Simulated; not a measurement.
# Phonon-limited resistivity of TePt (R-3m)

The plan: relax TePt (R-3m), check its phonons, and, if the lattice is stable, compute its Eliashberg function and ρ(T).

Program: an electronic-structure code. Level of theory: DFT PBEsol, scalar-relativistic, plane waves, PAW; PAW set soft_1. Results are calculated unless marked as measured.

The experiments to compare with:

For PtTe (flux-grown crystals), “Electronic and topological properties of the van der Waals layered superconductor PtTe” (2022, arxiv:2203.06655) gives, by low-temperature heat capacity: Sommerfeld coefficient γ (electronic heat capacity coefficient per formula unit, fit 0.63 to …) 3 mJ/(mol K²).

Most raw output is cut from this account.

### 1. Starting point

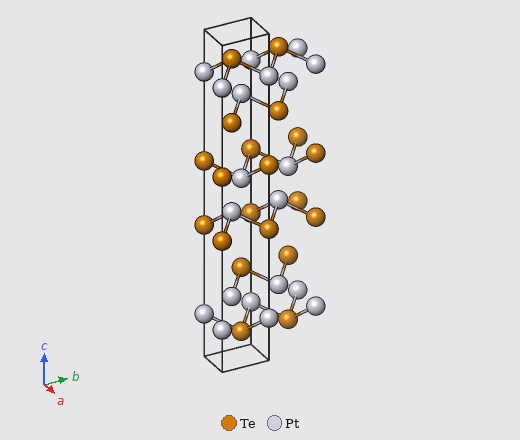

Start, viewed slightly off an axis; tellurium orange, platinum light grey. 1×2×1 cells are drawn. This picture shows the conventional cell, with its axes. Bonds to atoms that aren't drawn are left out. Some periodic images of atoms are drawn too.

As a file:

```cif
data_structure
_symmetry_space_group_name_H-M 'R-3m:H'
_symmetry_Int_Tables_number 166
_cell_length_a 3.9631
_cell_length_b 3.9631
_cell_length_c 19.9831
_cell_angle_alpha 90.000
_cell_angle_beta 90.000
_cell_angle_gamma 120.000
_cell_volume 271.81
loop_
_atom_site_label
_atom_site_type_symbol
_atom_site_symmetry_multiplicity
_atom_site_Wyckoff_symbol
_atom_site_fract_x
_atom_site_fract_y
_atom_site_fract_z
_atom_site_occupancy
Te1 Te 6 c 0.66667 0.33333 0.93133 1
Pt1 Pt 6 c 0.00000 0.00000 0.87033 1
```

### 2. Relaxing cell and atoms

The structure is brought to rest under this functional.

input.yaml reads:

```yaml
crystal:
  lattice:
    - [1.9815661262, 1.1440577364, 6.6610334788]
    - [-1.9815661262, 1.1440577364, 6.6610334788]
    - [0.0, -2.2881154728, 6.6610334788]
  atoms:
    - { symbol: Te, position: [0.598, 0.598, 0.598] }
    - { symbol: Te, position: [0.402, 0.402, 0.402] }
    - { symbol: Pt, position: [0.8703333333, 0.8703333333, 0.8703333333] }
    - { symbol: Pt, position: [0.1296666667, 0.1296666667, 0.1296666667] }
kpoints:
  mp_grid: { grid: [9, 9, 9] }
hamiltonian:
  xc: pbesol
  pseudopotentials: { kind: paw, paw: { folder: soft_1 }, xc_functional: pbe }
scf:
  occupations: { method: gaussian, width: 0.1 }
output:
  forces: true
  stress: true
  eigenvalues: true
relax:
  adjacent_minimum: "off"
  f_tol: 0.005
  max_steps: 80
  cell: { stress_tol: 0.05 }
```

Command:

```sh
> dft run input.yaml --threads 16 --pin off --max-ram 92160MiB --backend cuda --events-out ev --progress --plain --runs-dir out --max-vram 78GiB
```

It took 5.5 s on 1 × NVIDIA GB200 with 16 threads of Arm Neoverse V2, shared host; peak memory 1.1 GiB; 16 s of CPU time.

The steps of the relaxation:

| step | energy less that of the first step (eV) | largest force component (eV/Å) | pressure (GPa) | volume (Å³) |
| --- | --- | --- | --- | --- |
| 1 | 0.0000 | 0.1593 | -0.36 | 90.60 |
| 2 | 0.0011 | 0.1772 | 0.95 | 89.34 |
| 3 | -0.0015 | 0.0820 | -0.55 | 90.32 |
| 4 | -0.0024 | 0.0142 | 0.05 | 90.11 |
| 5 | -0.0025 | 0.0042 | 0.01 | 90.01 |
| 6* | -0.0023 | 0.0042 | 0.01 | 90.01 |

Relaxation steps marked * repeat the geometry before them on a plane-wave basis chosen anew for their cell, so energy and pressure can jump there. Relaxation step 2 was tried and not accepted.

Forces are held to the 12 operations that the run works with; a distortion that breaks them can't arise in this run.

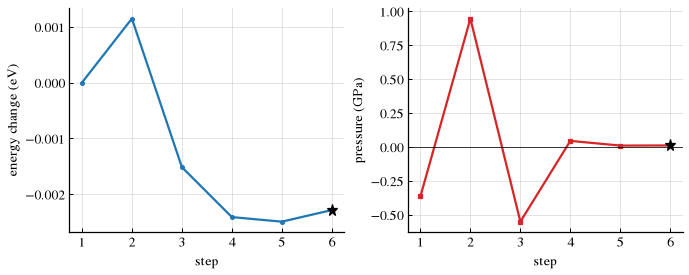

Energy and pressure along the relaxation. Stars mark steps on a basis chosen anew.

| conventional cell, symmetrised | before | after | change |
| --- | --- | --- | --- |
| a (Å) | 3.963 | 3.961 | -0.1 % |
| b (Å) | 3.963 | 3.961 | -0.1 % |
| c (Å) | 19.983 | 19.872 | -0.6 % |
| volume (Å³/atom) | 22.65 | 22.50 | -0.7 % |

The relaxed structure:

```cif
data_structure
_symmetry_space_group_name_H-M 'P 1'
_symmetry_Int_Tables_number 1
_cell_length_a 7.0076
_cell_length_b 7.0076
_cell_length_c 7.0076
_cell_angle_alpha 32.834
_cell_angle_beta 32.834
_cell_angle_gamma 32.834
_cell_volume 90.01
loop_
_atom_site_label
_atom_site_type_symbol
_atom_site_fract_x
_atom_site_fract_y
_atom_site_fract_z
_atom_site_occupancy
Te1 Te 0.59842 0.59842 0.59842 1
Te2 Te 0.40158 0.40158 0.40158 1
Pt3 Pt 0.86995 0.86995 0.86995 1
Pt4 Pt 0.13005 0.13005 0.13005 1
```

This step gave:

- pressure: 0.01168 GPa
- volume per atom: 22.50 Å³/atom
- metallic on mesh: yes
- gap on the k-mesh: 0 eV

The largest force is now 0.0042 eV/Å and the largest stress component 0.025 GPa.

### 3. Tight relaxation

Phonons are second derivatives about the minimum, so the remaining forces must be small: the thresholds are tightened.

input.yaml, the sections that differ from step 2:

```yaml
crystal:
  lattice:
    - [1.9805515656, 1.1434719796, 6.6239591903]
    - [-1.9805515656, 1.1434719796, 6.6239591903]
    - [0.0, -2.2869439591, 6.6239591903]
  atoms:
    - { symbol: Te, position: [0.5984159302, 0.5984159302, 0.5984159302] }
    - { symbol: Te, position: [0.4015840698, 0.4015840698, 0.4015840698] }
    - { symbol: Pt, position: [0.8699481142, 0.8699481142, 0.8699481142] }
    - { symbol: Pt, position: [0.1300518858, 0.1300518858, 0.1300518858] }
scf:
  occupations: { method: methfessel_paxton, width: 0.2 }
relax:
  adjacent_minimum: "off"
  f_tol: 0.001
  max_steps: 60
  cell: { stress_tol: 0.01 }
# kpoints, hamiltonian, output: as in step 2
```

It took 10 s on 1 × NVIDIA GB200 with 16 threads; peak memory 1.1 GiB.

Little changed from the start: no atom moved by 0.005 Å and no cell edge by 0.1 %.

Numbers from this step:

```yaml
pressure: 3.94e-4 GPa
volume_per_atom: 22.51 Å³/atom
```

The largest force is now 5.9e-4 eV/Å and the largest stress component 0.0039 GPa, small enough for phonons.

### 4. Coupling and resistivity: q 3×3×3, k 6×6×6, scattering 12×12×12

Phonons, couplings and the Boltzmann equation in one run.

input.yaml reads:

```yaml
crystal:
  lattice:
    - [1.9803757045, 1.1433704461, 6.6277701663]
    - [-1.9803757045, 1.1433704461, 6.6277701663]
    - [0.0, -2.2867408921, 6.6277701663]
  atoms:
    - { symbol: Te, position: [0.5983677833, 0.5983677833, 0.5983677833] }
    - { symbol: Te, position: [0.4016322167, 0.4016322167, 0.4016322167] }
    - { symbol: Pt, position: [0.8699280135, 0.8699280135, 0.8699280135] }
    - { symbol: Pt, position: [0.1300719865, 0.1300719865, 0.1300719865] }
kpoints:
  mp_grid: { grid: [6, 6, 6] }
hamiltonian:
  xc: pbesol
  pseudopotentials: { kind: paw, paw: { folder: soft_1 }, xc_functional: pbe }
scf:
  occupations: { method: methfessel_paxton, width: 0.2 }
output:
  eigenvalues: true
phonons:
  method: dfpt
  qmesh: [3, 3, 3]
  temperatures: { t_max: 1000, t_step: 50 }
  qpath:
    path:
      - [[0.0, 0.0, 0.0], [0.5, 0.5, 0.5]]
      - [[0.5, 0.0, 0.0], [0.0, 0.0, 0.0]]
    npoints: 6
  electrical_resistivity:
    mesh: [12, 12, 12]
    temperatures: [20.0, 50.0, 80.0, 100.0, 150.0, 200.0, 273.0, 300.0, 400.0, 500.0, 600.0, 800.0]
  superconductivity: { mesh: [12, 12, 12] }
```

Wall time 72 s (1 × NVIDIA GB200 with 16 threads); peak memory 6.8 GiB.

Numbers from this step:

```yaml
zero_point_energy: 0.09077 eV/cell
share_of_imaginary_modes_in_the_plain_interpolation_between_solved_wavevectors: 0
highest_frequency_solved_or_plainly_interpolated: 183.4 cm⁻¹
debye_temperature_second_moment: 244 K
resistivity_at_300_k: 13.4 μΩ cm, mean of the axes
coupling_constant_lambda: 0.4399
density_of_states_at_the_fermi_level: 0.931 states/eV a spin and cell
log_mean_phonon_energy_omega_log: 9.299 meV
transport_coupling_constant_lambda_tr: 0.4025, 0.4025, 0.4555 (xx, yy, zz)
drude_plasma_energy: 6.715, 6.715, 5.266 eV (xx, yy, zz)
resistivity_times_mean_free_path: 9.8, 9.8, 14.92 × 10⁻¹⁶ Ω m² (xx, yy, zz)
second_moment_phonon_energy_omega: 12.36 meV
```

The Eliashberg function α²F has structure finer than the step of the table below, so its rows give means over 2 meV, whole bins alone (the curve runs from 0.089 to 22.8 meV). Peaks (meV: height): α²F 7.9: 0.282, 12.0: 0.314, 18.5: 0.284, 19.4: 0.355, 20.8: 0.364, 21.5: 0.281, 22.4: 0.448; α²F tr 7.9: 0.309, 11.9: 0.288, 18.5: 0.312, 19.4: 0.401, 20.8: 0.410, 21.3: 0.307, 22.6: 0.430.

Table of Eliashberg function α²F by phonon energy; means over each step:

| phonon energy (meV) | α²F | α²F tr |
| --- | --- | --- |
| 2 | 0.00553 | 0.00306 |
| 4 | 0.0461 | 0.0331 |
| 6 | 0.151 | 0.143 |
| 8 | 0.152 | 0.161 |
| 10 | 0.0477 | 0.0554 |
| 12 | 0.193 | 0.171 |
| 14 | 0.0825 | 0.0720 |
| 16 | 0 | 0 |
| 18 | 0.100 | 0.106 |
| 20 | 0.224 | 0.245 |

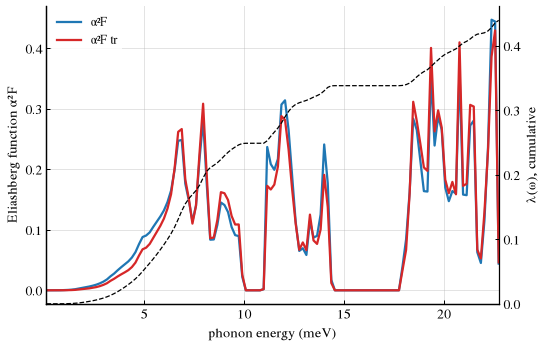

Eliashberg function α²F against phonon energy. The dashed line is the running λ.

Resistivity, by row:

| T (K) | ρ_xx (μΩ cm) | ρ_yy | ρ_zz | ρ by Ziman's lowest order, mean | ρ by relaxation times, mean | within 2 % of the coarser mesh |
| --- | --- | --- | --- | --- | --- | --- |
| 20 | 0.1021 | 0.1021 | 0.2108 | 0.1851 | 0.1573 | no |
| 50 | 0.9831 | 0.9832 | 1.881 | 1.392 | 1.349 | no |
| 80 | 2.158 | 2.158 | 4.055 | 2.899 | 2.891 | no |
| 100 | 2.958 | 2.958 | 5.525 | 3.915 | 3.934 | no |
| 150 | 4.904 | 4.904 | 9.092 | 6.397 | 6.467 | no |
| 200 | 6.785 | 6.785 | 12.54 | 8.813 | 8.919 | no |
| 273 | 9.476 | 9.476 | 17.47 | 12.28 | 12.43 | no |
| 300 | 10.46 | 10.46 | 19.28 | 13.56 | 13.72 | no |
| 400 | 14.1 | 14.1 | 25.94 | 18.26 | 18.46 | no |
| 500 | 17.73 | 17.73 | 32.58 | 22.96 | 23.2 | no |
| 600 | 21.36 | 21.36 | 39.23 | 27.66 | 27.93 | no |
| 800 | 28.62 | 28.62 | 52.54 | 37.08 | 37.41 | no |

By its own test the run is not converged in the mesh. λ = 0.440 and 13.4 μΩ cm at 300 K. The run's own test puts 18 % between its two finest meshes on the component of the resistivity at 300 K that moves most, so it is not converged.

### 5. Electron–phonon run: q 3×3×3, k 9×9×9, scattering 12×12×12

The next rung changes the k mesh of the density and its response.

Changes to input.yaml since step 4:

```diff
@@ -11,3 +11,3 @@
 kpoints:
-  mp_grid: { grid: [6, 6, 6] }
+  mp_grid: { grid: [9, 9, 9] }
 hamiltonian:
```

The mesh is denser.

Elapsed: 85 s, on 1 × NVIDIA GB200 with 16 threads; peak memory 5.6 GiB; 9.8 min of CPU time.

This step gave:

```
zero point energy                                 : 0.09148 eV/cell
highest frequency, solved or plainly interpolated : 183.6 cm⁻¹
Debye temperature (second moment)                 : 246 K
resistivity at 300 K                              : 13.48 μΩ cm, mean of the axes
coupling constant λ                               : 0.4412
density of states at the Fermi level              : 0.9305 states/eV a spin and cell
log mean phonon energy ħω_log                     : 9.354 meV
transport coupling constant λ_tr                  : 0.405, 0.405, 0.4583 (xx, yy, zz)
Drude plasma energy                               : 6.716, 6.716, 5.267 eV (xx, yy, zz)
resistivity times mean free path                  : 9.799, 9.799, 14.92 × 10⁻¹⁶ Ω m² (xx, yy, zz)
second-moment phonon energy ħω₂                   : 12.38 meV
```

By its own test the run is not converged in the mesh. λ = 0.441 and 13.5 μΩ cm at 300 K, against 0.440 and 13.4 in the run with q 3×3×3, k 6×6×6, scattering 12×12×12 (+0.3 % and +0.6 %).

### 6. Electron–phonon run: q 3×3×3, k 12×12×12, scattering 18×18×18

The next rung changes the k mesh of the density and its response; the scattering mesh, which samples the Fermi surface.

Changes to input.yaml since step 5:

```diff
@@ -11,3 +11,3 @@
 kpoints:
-  mp_grid: { grid: [9, 9, 9] }
+  mp_grid: { grid: [12, 12, 12] }
 hamiltonian:
@@ -29,4 +29,4 @@
   electrical_resistivity:
-    mesh: [12, 12, 12]
+    mesh: [18, 18, 18]
     temperatures: [20.0, 50.0, 80.0, 100.0, 150.0, 200.0, 273.0, 300.0, 400.0, 500.0, 600.0, 800.0]
-  superconductivity: { mesh: [12, 12, 12] }
+  superconductivity: { mesh: [18, 18, 18] }
```

Run time: 2.7 min. Hardware: 1 × NVIDIA GB200 with 16 threads; peak memory 6.2 GiB.

This step gave:

- zero point energy: 0.09146 eV/cell
- highest frequency, solved or plainly interpolated: 183.8 cm⁻¹
- resistivity at 300 K: 13.44 μΩ cm, mean of the axes
- coupling constant λ: 0.4415
- density of states at the Fermi level: 0.9379 states/eV a spin and cell
- log mean phonon energy ħω_log: 9.383 meV
- transport coupling constant λ_tr: 0.4051, 0.4051, 0.4588 (xx, yy, zz)
- Drude plasma energy: 6.767, 6.767, 5.231 eV (xx, yy, zz)
- resistivity times mean free path: 9.665, 9.665, 15.01 × 10⁻¹⁶ Ω m² (xx, yy, zz)
- second-moment phonon energy ħω₂: 12.41 meV

Resistivity, by row:

| T (K) | ρ_xx (μΩ cm) | ρ_yy | ρ_zz | ρ by Ziman's lowest order, mean | ρ by relaxation times, mean | within 2 % of the coarser mesh |
| --- | --- | --- | --- | --- | --- | --- |
| 20 | 0.09937 | 0.09937 | 0.2106 | 0.1834 | 0.1537 | no |
| 50 | 0.9688 | 0.9688 | 1.913 | 1.393 | 1.343 | no |
| 80 | 2.131 | 2.131 | 4.132 | 2.906 | 2.885 | no |
| 100 | 2.923 | 2.923 | 5.635 | 3.926 | 3.929 | no |
| 150 | 4.845 | 4.845 | 9.28 | 6.417 | 6.462 | no |
| 200 | 6.698 | 6.698 | 12.8 | 8.839 | 8.911 | no |
| 273 | 9.343 | 9.343 | 17.84 | 12.31 | 12.41 | no |
| 300 | 10.31 | 10.31 | 19.69 | 13.58 | 13.69 | no |
| 400 | 13.87 | 13.87 | 26.48 | 18.27 | 18.41 | no |
| 500 | 17.41 | 17.41 | 33.25 | 22.94 | 23.11 | no |
| 600 | 20.94 | 20.94 | 40.01 | 27.6 | 27.8 | no |
| 800 | 28 | 28 | 53.54 | 36.93 | 37.17 | no |

By its own test the run is not converged in the mesh. λ = 0.442 and 13.4 μΩ cm at 300 K, against 0.441 and 13.5 in the run with q 3×3×3, k 9×9×9, scattering 12×12×12 (+0.1 % and -0.3 %).

### 7. Coupling and resistivity: q 3×3×3, k 15×15×15, scattering 24×24×24

Changes to input.yaml since step 6:

```diff
@@ -11,3 +11,3 @@
 kpoints:
-  mp_grid: { grid: [12, 12, 12] }
+  mp_grid: { grid: [15, 15, 15] }
 hamiltonian:
@@ -29,4 +29,4 @@
   electrical_resistivity:
-    mesh: [18, 18, 18]
+    mesh: [24, 24, 24]
     temperatures: [20.0, 50.0, 80.0, 100.0, 150.0, 200.0, 273.0, 300.0, 400.0, 500.0, 600.0, 800.0]
-  superconductivity: { mesh: [18, 18, 18] }
+  superconductivity: { mesh: [24, 24, 24] }
```

The job ended after 5.9 min (1 × NVIDIA GB200 with 16 threads; peak memory 17 GiB; 72 min of CPU time).

This step gave:

```yaml
zero_point_energy: 0.09137 eV/cell
highest_frequency_solved_or_plainly_interpolated: 183.5 cm⁻¹
resistivity_at_300_k: 13.36 μΩ cm, mean of the axes
coupling_constant_lambda: 0.4378
density_of_states_at_the_fermi_level: 0.9271 states/eV a spin and cell
log_mean_phonon_energy_omega_log: 9.364 meV
transport_coupling_constant_lambda_tr: 0.4021, 0.4021, 0.456 (xx, yy, zz)
drude_plasma_energy: 6.785, 6.785, 5.231 eV (xx, yy, zz)
resistivity_times_mean_free_path: 9.684, 9.684, 15.05 × 10⁻¹⁶ Ω m² (xx, yy, zz)
second_moment_phonon_energy_omega: 12.40 meV
```

(Continued in part 2 of 2.)

[Logs are printed without paths, hosts, clocks, repeated set-up lines and the standing remarks that a program may print on its own settings, such as how far it seeks lower states.]

[Hosts, paths, dates, database ids (printed as entryN), source tags and the programs' standing remarks are cut or masked in the printed files.]
